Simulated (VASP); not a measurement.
## Lattice of WS2 (Tungstenite) across functionals and dispersion corrections

Aim: relax WS2 (Tungstenite) at several levels and hold each cell against experiment. The levels: LDA, PBEsol, PBE, r2SCAN, PBE + D3(BJ), r2SCAN + rVV10, PBEsol + D3(BJ) and AM05. The start is a cell from a database of measured crystal structures.

Method: LDA; plane waves and PAW (W, S), in the first sound run; inputs show where later runs differ, in VASP 6.6.1.

Experimental background.

For WS2, 2H (bulk), “Extraordinary room-temperature photoluminescence in WS2 monolayers” (2012, arxiv:1208.1325) quotes earlier work: lattice constant a 3.1532 Å [literature value]; lattice constant c 12.323 Å [literature value].

This is a report of a sequence of runs, with most program output left out.

## Step 1: The starting structure

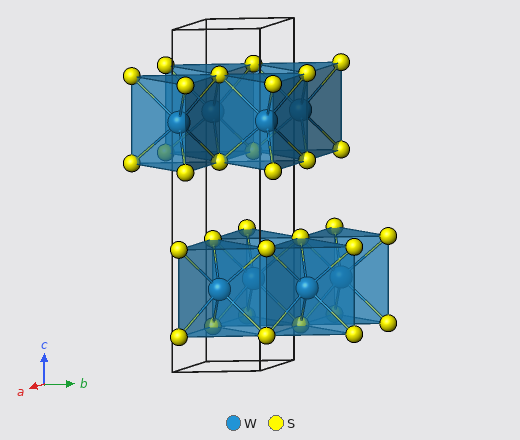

The cell as given, slightly off an axis (tungsten blue, sulfur yellow). 2×2×1 cells are drawn. Some periodic images of atoms are drawn too.

Structure file:

```cif
data_structure
_symmetry_space_group_name_H-M 'P 1'
_symmetry_Int_Tables_number 1
_cell_length_a 3.1532
_cell_length_b 3.1532
_cell_length_c 12.3230
_cell_angle_alpha 90.000
_cell_angle_beta 90.000
_cell_angle_gamma 120.000
_cell_volume 106.11
loop_
_atom_site_label
_atom_site_type_symbol
_atom_site_fract_x
_atom_site_fract_y
_atom_site_fract_z
_atom_site_occupancy
W1 W 0.33333 0.66667 0.25000 1
W2 W 0.66667 0.33333 0.75000 1
S3 S 0.33333 0.66667 0.62250 1
S4 S 0.66667 0.33333 0.12250 1
S5 S 0.33333 0.66667 0.87750 1
S6 S 0.66667 0.33333 0.37750 1
```

## Step 2: Relaxation with LDA

Properties are meant for the cell that this level of theory prefers, so cell and atoms are relaxed first (ISIF = 3) until forces and stress are small; EDIFFG sets the threshold. LDA, the lowest rung, knows the local density alone.

INCAR reads:

```
SYSTEM = WS2
PREC = Accurate
ENCUT = 520
EDIFF = 1E-06
NELM = 100
ISMEAR = -1
SIGMA = 0.05
LREAL = .FALSE.
ALGO = Normal
GGA = CA
NBANDS = 24
LASPH = .TRUE.
LORBIT = 11
LWAVE = .FALSE.
LCHARG = .FALSE.
KPAR = 4
IBRION = 2
NSW = 60
ISIF = 3
EDIFFG = -0.01
```

POSCAR reads:

```
WS2
1.0
    3.1532000000      0.0000000000      0.0000000000
   -1.5766000000      2.7307513032      0.0000000000
    0.0000000000      0.0000000000     12.3230000000
W S
2 4
Direct
    0.3333333333      0.6666666667      0.2500000000
    0.6666666667      0.3333333333      0.7500000000
    0.3333333333      0.6666666667      0.6225000000
    0.6666666667      0.3333333333      0.1225000000
    0.3333333333      0.6666666667      0.8775000000
    0.6666666667      0.3333333333      0.3775000000
```

KPOINTS reads:

```
Automatic mesh
0
Gamma
10 10 3
0 0 0
```

PAW data sets: W and S (PBE family, release 64).

The run is started by

```console
> mpirun -np 4 vasp_std
```

Wall time 4.4 min (4 MPI ranks of AMD EPYC 7R43, shared host); peak memory 0.8 GiB; 17 min of CPU time.

This run has no spin polarisation, although W can carry a moment. The gap is read on the k-mesh alone, so it is an upper bound where the band edges lie off the mesh. The bonds form layers, held to each other by dispersion, which LDA lacks; its overbinding stands in for it by accident. The PAW data sets were made with PBE, though LDA sets exist; this is a small mismatch. The data set W keeps the semicore shell frozen, which is cheaper and a little less accurate. The run keeps the 24 symmetry operations of its start, so it cannot find a distortion of lower symmetry.

Relaxation path:

```csv
step,energy less that of the first step (eV),largest force (eV/Å),pressure (GPa),volume (Å³)
1,0.0000,0.2616,-3.23,106.11
2,0.0933,1.0378,8.33,100.73
3,-0.0186,0.0900,-0.18,104.51
4,-0.0186,0.0978,-0.11,104.48
5,-0.0201,0.0269,-0.02,104.15
6,-0.0201,0.0281,-0.01,104.16
7,-0.0204,0.0164,-0.09,104.11
8,-0.0208,0.0181,-0.33,103.97
9,-0.0205,0.0866,-0.80,103.69
10,-0.0209,0.0369,-0.47,103.89
11,-0.0210,0.0351,-0.45,103.86
12,-0.0211,0.0295,-0.39,103.78
13,-0.0214,0.0186,-0.28,103.62
14,-0.0216,0.0045,-0.06,103.29
```

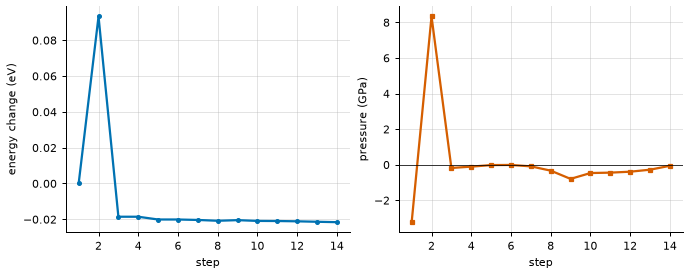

Energy and pressure along the relaxation.

```csv
"conventional cell, symmetrised",before,after,change
a (Å),3.153,3.131,-0.7 %
b (Å),3.153,3.131,-0.7 %
c (Å),12.323,12.167,-1.3 %
volume (Å³/atom),17.68,17.21,-2.7 %
```

The atoms that moved most (Å, as changes of fractional coordinates times the final cell):

```csv
atom,dx,dy,dz,length
S3,0.000,0.000,-0.014,0.014
S5,0.000,0.000,0.014,0.014
S6,0.000,0.000,0.014,0.014
S4,0.000,0.000,-0.014,0.014
```

Final coordinates:

```
W S
1.0
     3.13091    0.00000    0.00000
    -1.56546    2.71145    0.00000
     0.00000    0.00000   12.16659
W S
2 4
Direct
  0.33333 0.66667 0.25000
  0.66667 0.33333 0.75000
  0.33333 0.66667 0.62131
  0.66667 0.33333 0.12131
  0.33333 0.66667 0.87869
  0.66667 0.33333 0.37869
```

This step gave:

- electrons: 36
- bands: 24
- irreducible k-points: 28
- symmetry operations: 24
- free energy (TOTEN): -52.7651 eV
- Fermi energy: 6.939 eV
- pressure: -0.06209 GPa
- metallic: no
- valence top at k: 0, 0, 0
- conduction bottom at k: 0.2, 0.2, 0
- least direct gap at k: 0.3, 0.3, 0
- SCF cycles over all ionic steps: 93
- gap on the k-mesh: 0.9250 eV
- least direct gap on the k-mesh: 2.209 eV

It ends with a largest force of 0.004 eV/Å and a pressure of -0.06 GPa. The volume lies -2.7 % from that of the database's start, which holds the thermal and zero-point expansion of its experiment. The conventional cell has a = 3.131 and c = 12.167 Å.

## Step 3: Relaxation with PBEsol

This step: PBEsol; plane waves and PAW (W, S) (VASP 6.6.1).

PBEsol restores the gradient expansion of exchange and is tuned for the cells of solids.

Edit INCAR of step 2 so:

```diff
@@ -9,3 +9,3 @@
 ALGO = Normal
-GGA = CA
+GGA = PS
 NBANDS = 24
```

POSCAR is that of step 2.

KPOINTS is that of step 2.

The run is started by

```console
> mpirun -np 4 vasp_std
```

It took 4 min on 4 MPI ranks; peak memory 0.93 GiB; 16 min of CPU time.

The bonds form layers, held to each other by dispersion, which PBEsol lacks, so the spacing between them is unreliable. The PAW data sets were made with PBE, which is usual practice but a small mismatch for other functionals.

The steps of the relaxation:

```csv
step,energy less that of the first step (eV),largest force (eV/Å),pressure (GPa),volume (Å³)
1,0.0000,0.1795,-1.29,106.11
2,0.0149,0.3539,3.41,103.93
3,-0.0040,0.0156,0.13,105.41
4,-0.0053,0.0520,0.16,105.45
5,-0.0055,0.0774,0.18,105.48
6,-0.0066,0.0705,0.16,105.72
7,-0.0091,0.0516,0.09,106.45
8,-0.0113,0.0104,0.01,107.92
9,-0.0114,0.0018,0.02,108.20
```

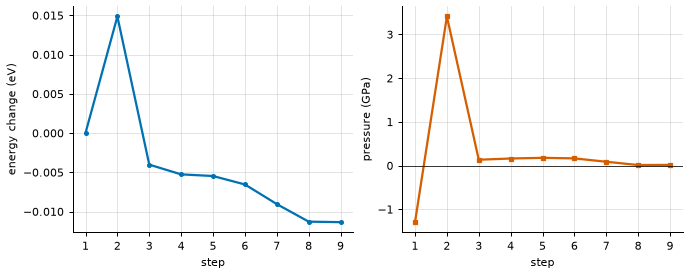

Energy and pressure along the relaxation.

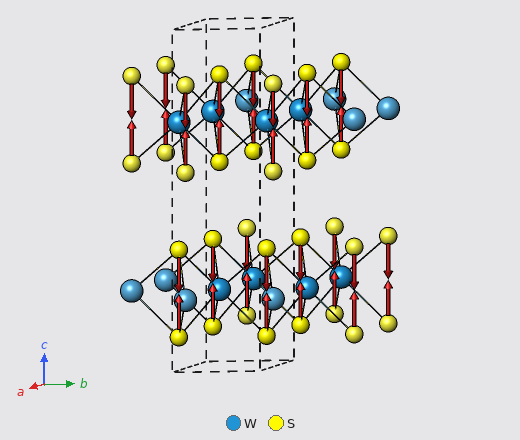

Displacements in the relaxation, exaggerated, measured against the changing cell; the longest in the cell stands for 0.05 Å. 2×2×1 cells are drawn. Some periodic images of atoms are drawn too.

```csv
"conventional cell, symmetrised",before,after,change
a (Å),3.153,3.142,-0.4 %
b (Å),3.153,3.142,-0.4 %
c (Å),12.323,12.656,+2.7 %
volume (Å³/atom),17.68,18.03,+2.0 %
```

The atoms that moved most (Å, as changes of fractional coordinates times the final cell):

```csv
atom,dx,dy,dz,length
S4,0.000,0.000,0.045,0.045
S3,0.000,0.000,0.045,0.045
S6,0.000,0.000,-0.045,0.045
S5,0.000,0.000,-0.045,0.045
```

The relaxed structure:

```cif
data_structure
_symmetry_space_group_name_H-M 'P 1'
_symmetry_Int_Tables_number 1
_cell_length_a 3.1421
_cell_length_b 3.1421
_cell_length_c 12.6558
_cell_angle_alpha 90.000
_cell_angle_beta 90.000
_cell_angle_gamma 120.000
_cell_volume 108.20
loop_
_atom_site_label
_atom_site_type_symbol
_atom_site_fract_x
_atom_site_fract_y
_atom_site_fract_z
_atom_site_occupancy
W1 W 0.33333 0.66667 0.25000 1
W2 W 0.66667 0.33333 0.75000 1
S3 S 0.33333 0.66667 0.62609 1
S4 S 0.66667 0.33333 0.12609 1
S5 S 0.33333 0.66667 0.87391 1
S6 S 0.66667 0.33333 0.37391 1
```

Numbers from this step:

| Item | Value |
| --- | --- |
| free energy (TOTEN) | -50.6694 eV |
| Fermi energy | 6.494 eV |
| pressure | 0.01549 GPa |
| SCF cycles over all ionic steps | 74 |
| gap on the k-mesh | 1.184 eV |
| least direct gap on the k-mesh | 2.206 eV |

It ends at 18.03 Å³/atom, +2.0 % from the start, with 0.02 GPa left. The conventional cell has a = 3.142 and c = 12.656 Å.

## Step 4: Relaxation with PBE

This step: PBE; plane waves and PAW (W, S) (VASP 6.6.1).

PBE, the usual starting point, adds the gradient of the density.

Edit INCAR of step 3 so:

```diff
@@ -9,3 +9,3 @@
 ALGO = Normal
-GGA = PS
+GGA = PE
 NBANDS = 24
```

POSCAR is that of step 3.

KPOINTS is that of step 3.

The run is started by

```console
> mpirun -np 4 vasp_std
```

Elapsed: 5.6 min, on 4 MPI ranks; peak memory 0.93 GiB; 22 min of CPU time.

The bonds form layers, held to each other by dispersion, which PBE lacks, so the spacing between them is unreliable. After so large a change of volume the plane waves of the start cell no longer fit, so the final stress carries a basis-set error.

The steps of the relaxation:

```csv
step,energy less that of the first step (eV),largest force (eV/Å),pressure (GPa),volume (Å³)
1,0.0000,0.0575,3.69,106.11
2,0.0568,0.9709,-5.71,112.48
3,-0.0246,0.3273,0.09,108.31
4,-0.0383,0.1876,0.04,109.27
5,-0.0428,0.0318,0.01,110.33
6,-0.0526,0.0264,-0.03,110.95
7,-0.0760,0.0057,-0.04,112.81
8,-0.1031,0.0542,0.24,116.51
9,-0.1107,0.2944,1.73,123.83
10,-0.1198,0.0652,-0.41,126.58
11,-0.1203,0.0032,-0.02,126.05
```

```csv
cell as run,before,after,change
a (Å),3.153,3.183,+0.9 %
b (Å),3.153,3.183,+0.9 %
c (Å),12.323,14.368,+16.6 %
volume (Å³/atom),17.68,21.01,+18.8 %
```

The atoms that moved most (Å, as changes of fractional coordinates times the final cell):

```csv
atom,dx,dy,dz,length
S4,0.000,0.000,0.263,0.263
S3,0.000,0.000,0.263,0.263
S6,0.000,0.000,-0.263,0.263
S5,0.000,0.000,-0.263,0.263
```

Final coordinates:

```xyz
6
Lattice="3.1829 0.0000 0.0000 -1.5914 2.7564 0.0000 0.0000 0.0000 14.3677" Properties=species:S:1:pos:R:3 pbc="T T T"
W     0.0000    1.8376    3.5919
W     1.5914    0.9188   10.7758
S     0.0000    1.8376    9.2065
S     1.5914    0.9188    2.0226
S     0.0000    1.8376   12.3450
S     1.5914    0.9188    5.1612
```

It ends at 21.01 Å³/atom, +18.8 % from the start, with -0.02 GPa left. The conventional cell has a = 3.183 and c = 14.368 Å. That is far more than a functional's usual error.

## Step 5: Relaxation with r2SCAN

This step: r2SCAN; plane waves and PAW (W, S) (VASP 6.6.1).

r2SCAN adds the kinetic-energy density, costs more than a GGA and is run with LASPH.

Edit INCAR of step 4 so:

```diff
@@ -9,5 +9,5 @@
 ALGO = Normal
-GGA = PE
+METAGGA = R2SCAN
+LASPH = .TRUE.
 NBANDS = 24
-LASPH = .TRUE.
 LORBIT = 11
```

POSCAR is that of step 4.

KPOINTS is that of step 4.

The run is started by

```console
> mpirun -np 4 vasp_std
```

The job ended after 22 min (4 MPI ranks; peak memory 0.99 GiB; 88 min of CPU time).

The bonds form layers, held to each other by dispersion, which r2SCAN holds only at short range, so the spacing between them may come out too wide.

Relaxation path:

```csv
step,energy less that of the first step (eV),largest force (eV/Å),pressure (GPa),volume (Å³)
1,0.0000,0.2076,1.61,106.11
2,-0.0111,0.3389,-1.64,108.86
3,-0.0140,0.2987,-0.65,107.99
4,-0.0195,0.0971,0.89,108.29
5,-0.0211,0.0309,0.41,108.19
6,-0.0306,0.0242,0.27,108.99
7,-0.0475,0.0021,0.05,111.36
8,-0.0491,0.0695,0.18,116.09
9,-0.0516,0.0592,0.14,114.57
10,-0.0520,0.0538,0.14,113.72
11,-0.0479,0.2129,-1.16,114.05
12,-0.0522,0.0010,-0.12,113.79
13,-0.0521,0.0015,0.22,113.46
14,-0.0523,0.0001,0.02,113.66
```

```csv
"conventional cell, symmetrised",before,after,change
a (Å),3.153,3.176,+0.7 %
b (Å),3.153,3.176,+0.7 %
c (Å),12.323,13.016,+5.6 %
volume (Å³/atom),17.68,18.94,+7.1 %
```

The atoms that moved most (Å, as changes of fractional coordinates times the final cell):

```csv
atom,dx,dy,dz,length
S4,0.000,0.000,0.101,0.101
S6,0.000,0.000,-0.101,0.101
S5,0.000,0.000,-0.101,0.101
S3,0.000,0.000,0.101,0.101
```

Final coordinates:

```cif
data_structure
_symmetry_space_group_name_H-M 'P 1'
_symmetry_Int_Tables_number 1
_cell_length_a 3.1755
_cell_length_b 3.1755
_cell_length_c 13.0155
_cell_angle_alpha 90.000
_cell_angle_beta 90.000
_cell_angle_gamma 120.000
_cell_volume 113.66
loop_
_atom_site_label
_atom_site_type_symbol
_atom_site_fract_x
_atom_site_fract_y
_atom_site_fract_z
_atom_site_occupancy
W1 W 0.33333 0.66667 0.25000 1
W2 W 0.66667 0.33333 0.75000 1
S3 S 0.33333 0.66667 0.63025 1
S4 S 0.66667 0.33333 0.13025 1
S5 S 0.33333 0.66667 0.86975 1
S6 S 0.66667 0.33333 0.36975 1
```

It ends at 18.94 Å³/atom, +7.1 % from the start, with 0.02 GPa left. The conventional cell has a = 3.176 and c = 13.016 Å.

## Step 6: Relaxation with PBE + D3(BJ)

This step: PBE with D3(BJ); plane waves and PAW (W, S) (VASP 6.6.1).

A dispersion term adds the long-range attraction that semilocal functionals lack. D3 with Becke-Johnson damping keeps a finite attraction at short range.

Edit INCAR of step 5 so:

```diff
@@ -9,5 +9,6 @@
 ALGO = Normal
-METAGGA = R2SCAN
+GGA = PE
+IVDW = 12
+NBANDS = 24
 LASPH = .TRUE.
-NBANDS = 24
 LORBIT = 11
```

POSCAR is that of step 5.

KPOINTS is that of step 5.

The run is started by

```console
> mpirun -np 4 vasp_std
```

Run time: 3.6 min. Hardware: 4 MPI ranks; peak memory 1 GiB.

It ends at 17.33 Å³/atom, -2.0 % from the start, with 0.02 GPa left. The conventional cell has a = 3.149 and c = 12.111 Å. Against plain PBE, the dispersion term moves a by -1.1 % and c by -15.7 %.

## Step 7: Relaxation with r2SCAN + rVV10

This step: r2SCAN with rVV10; plane waves and PAW (W, S) (VASP 6.6.1).

LUSE_VDW switches on a nonlocal correlation term for dispersion.

Edit INCAR of step 6 so:

```diff
@@ -9,6 +9,9 @@
 ALGO = Normal
-GGA = PE
-IVDW = 12
+METAGGA = R2SCAN
+LUSE_VDW = .TRUE.
+IVDW_NL = 2
+BPARAM = 11.95
+CPARAM = 0.0093
+LASPH = .TRUE.
 NBANDS = 24
-LASPH = .TRUE.
 LORBIT = 11
```

POSCAR is that of step 6.

KPOINTS is that of step 6.

The run is started by

```console
> mpirun -np 4 vasp_std
```

The job ended after 33 min (4 MPI ranks; peak memory 1.8 GiB; 2.2 h of CPU time).

It ends at 18.08 Å³/atom, +2.2 % from the start, with -0.02 GPa left. The conventional cell has a = 3.167 and c = 12.484 Å. Against plain r2SCAN, the dispersion term moves a by -0.3 % and c by -4.1 %.

## Step 8: Relaxation with PBEsol + D3(BJ)

This step: PBEsol with D3(BJ); plane waves and PAW (W, S) (VASP 6.6.1).

Edit INCAR of step 7 so:

```diff
@@ -9,9 +9,6 @@
 ALGO = Normal
-METAGGA = R2SCAN
-LUSE_VDW = .TRUE.
-IVDW_NL = 2
-BPARAM = 11.95
-CPARAM = 0.0093
+GGA = PS
+IVDW = 12
+NBANDS = 24
 LASPH = .TRUE.
-NBANDS = 24
 LORBIT = 11
```

POSCAR is that of step 7.

KPOINTS is that of step 7.

The run is started by

```console
> mpirun -np 4 vasp_std
```

Run time: 4.9 min. Hardware: 4 MPI ranks; peak memory 0.97 GiB.

It ends at 16.45 Å³/atom, -7.0 % from the start, with -0.03 GPa left. The conventional cell has a = 3.112 and c = 11.766 Å. Against plain PBEsol, the dispersion term moves a by -0.9 % and c by -7.0 %.

## Step 9: Relaxation with AM05

This step: AM05; plane waves and PAW (W, S) (VASP 6.6.1).

AM05 is built from the electron gas and the surface model, and does well on lattice constants.

Edit INCAR of step 8 so:

```diff
@@ -9,4 +9,3 @@
 ALGO = Normal
-GGA = PS
-IVDW = 12
+GGA = AM
 NBANDS = 24
```

POSCAR is that of step 8.

KPOINTS is that of step 8.

The run is started by

```console
> mpirun -np 4 vasp_std
```

The job ended after 20 min (4 MPI ranks; peak memory 0.97 GiB).

The run was stopped at its time limit, by a STOPCAR file.

By then 55 ionic steps had been finished.

More ranks or a longer limit would be the way on, or going on from the last geometry.

## Step 10: The cells as a table

This step: relaxed cells at several levels; plane waves and PAW (VASP 6.6.1).

This step runs nothing: it gathers the runs above.

Lengths are those of the conventional cell; cost is the wall time of each run, as given at its step, times its ranks, without the set-up around it. Results by level, by row:

```csv
level,volume (Å³/atom),change from the start (%),a (Å),c (Å),cost (core minutes)
LDA,17.21,-2.7,3.131,12.17,17.7
PBEsol,18.03,2,3.142,12.66,15.9
PBE,21.01,18.8,3.183,14.37,22.5
r2SCAN,18.94,7.1,3.176,13.02,88
PBE + D3(BJ),17.33,-2,3.149,12.11,14.5
r2SCAN + rVV10,18.08,2.2,3.167,12.48,132
PBEsol + D3(BJ),16.45,-7,3.112,11.77,19.5
```

## Step 11: Outcome

| Item | Value |
| --- | --- |
| volume, LDA | 17.21 Å³/atom |
| volume, PBEsol | 18.03 Å³/atom |
| volume, PBE | 21.01 Å³/atom |
| volume, r2SCAN | 18.94 Å³/atom |
| volume, PBE + D3(BJ) | 17.33 Å³/atom |
| volume, r2SCAN + rVV10 | 18.08 Å³/atom |
| volume, PBEsol + D3(BJ) | 16.45 Å³/atom |

**Reading.** For WS2 (Tungstenite) the levels give volumes between 16.45 Å³/atom (PBEsol + D3(BJ)) and 21.01 Å³/atom (PBE), a spread of 27.7 %, while the cost of the finished runs spans a factor of 9.1. No level comes within 1 % of experiment on every length. Thermal and zero-point expansion, often some tenths of a per cent in length, bear on this order: with the measured lengths lowered by an assumed 0.4 % the nearest is still LDA. The costs hold the number of ionic steps as well as the price of the functional. Adding D3(BJ) to PBE changes the volume by -17.5 % (a by -1.1 % and c by -15.7 %). Adding rVV10 to r2SCAN changes the volume by -4.6 % (a by -0.3 % and c by -4.1 %). Adding D3(BJ) to PBEsol changes the volume by -8.8 % (a by -0.9 % and c by -7.0 %). The bonds form layers, and the correction acts mostly on one axis: the spacing that dispersion holds. Within 0.02 Å all end in space group P6_3/mmc; the runs can't lower the symmetry of the start. Magnetism was not tested. Spin-orbit coupling is left out. Not obtained: AM05, because the run hit its time limit. Each is a single relaxation on the plane waves of the start cell, so larger changes of volume carry a basis-set error that was not tested here.

Comparison with the measured values:

| quantity | measured | LDA | PBEsol | PBE | r2SCAN | PBE + D3(BJ) | r2SCAN + rVV10 | PBEsol + D3(BJ) |
| --- | --- | --- | --- | --- | --- | --- | --- | --- |
| lattice constant a (Å) | 3.1532 | 3.131 (-0.7 %) | 3.142 (-0.4 %) | 3.183 (+0.9 %) | 3.176 (+0.7 %) | 3.149 (-0.1 %) | 3.167 (+0.4 %) | 3.112 (-1.3 %) |
| lattice constant c (Å) | 12.323 | 12.167 (-1.3 %) | 12.656 (+2.7 %) | 14.368 (+16.6 %) | 13.016 (+5.6 %) | 12.111 (-1.7 %) | 12.484 (+1.3 %) | 11.766 (-4.5 %) |

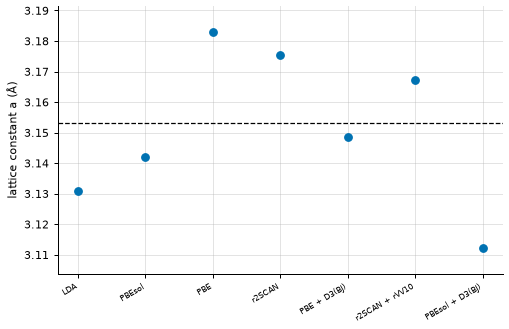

The lattice constant a by level; the dashed line is the measured value.

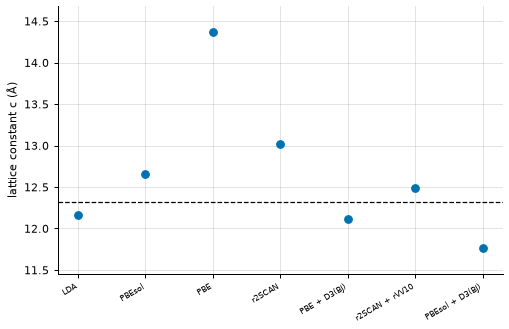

The lattice constant c by level; the dashed line is the measured value.

Measured values from arxiv:1208.1325 (2012).

Verdict: For the lattice constant a, of the levels listed nearest comes PBE + D3(BJ) (-0.1 %, good agreement) and farthest PBEsol + D3(BJ) (-1.3 %, fair agreement). For the lattice constant c, of the levels listed nearest comes LDA (-1.3 %, fair agreement) and farthest PBE (+16.6 %, a clear miss). The grades are ours: good and fair within 0.7 and 1.5 % for the lattice constant a and 0.8 and 2 % for the lattice constant c. For lattice constants the calculation has a static lattice, without zero-point motion or thermal expansion.

[Lines on the potential files, build, host, timing and source positions are cut from VASP's logs without a mark.]

[Logs are printed without paths, hosts, clocks, repeated set-up lines and the standing remarks that a program may print on its own settings, such as how far it seeks lower states.]

[Hosts, paths, dates, database ids (printed as entryN), source tags and the programs' standing remarks are cut or masked in the printed files.]

[A measured line is paired with the nearest computed mode of its activity, which favours agreement.]

[In band tables of VASP the shares of atoms and orbitals are scaled to a sum of 1 inside the atoms' spheres.]
